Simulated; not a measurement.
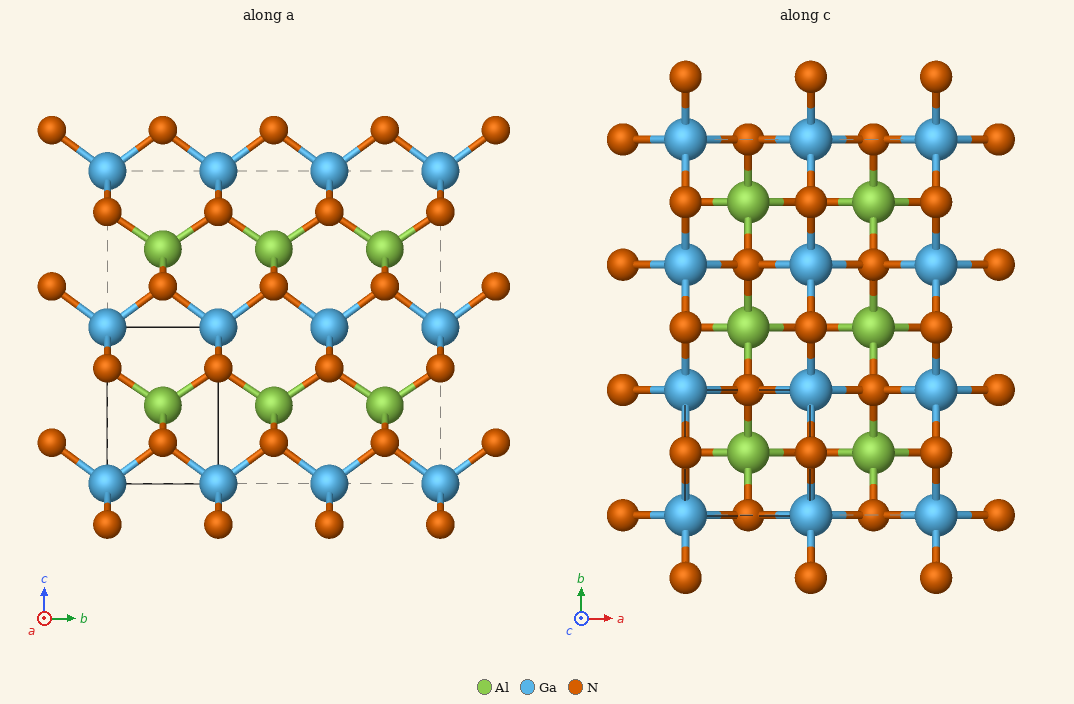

The crystal in a ball-and-stick representation, seen along the a axis and along the c axis. The solid box is one conventional unit cell, and 2×3×2 cells are shown. Some atoms of the next cells are drawn as well.

AlGaN2, space group P-4m2 (No. 115), a = 3.14 Å, b = 3.14 Å, c = 4.42 Å, α = 90.00°, β = 90.00°, γ = 90.00°.

Computational set-up: unnamed code, DFT PBE, scalar-relativistic, plane waves, PAW, plane waves to 420 eV, an 8×8×6 grid in reciprocal space, no spin polarisation.

> Classify it as metallic or gapped, with the value.

A semiconductor at this level, with a gap of 2.83 eV on the k-mesh (the true edges may lie between mesh points, so the gap can be somewhat smaller).

Starting structure: a structure listed in the Materials Project. It was relaxed with DFT PBE, scalar-relativistic, plane waves, PAW under a constraint or pressure on the cell, so some stress remains.

At this level of theory the cell isn't at rest (compressed, at 5 GPa), so its distances can differ from those at equilibrium, the more so the softer the solid.

Timing: the PBE cell relaxation behind this (4 atoms in its input) took 30 s on one thread of Intel Xeon Platinum 8375C (Ice Lake), with a peak memory of 0.43 GiB. The host was shared, so the time is rough. The program was a development build.
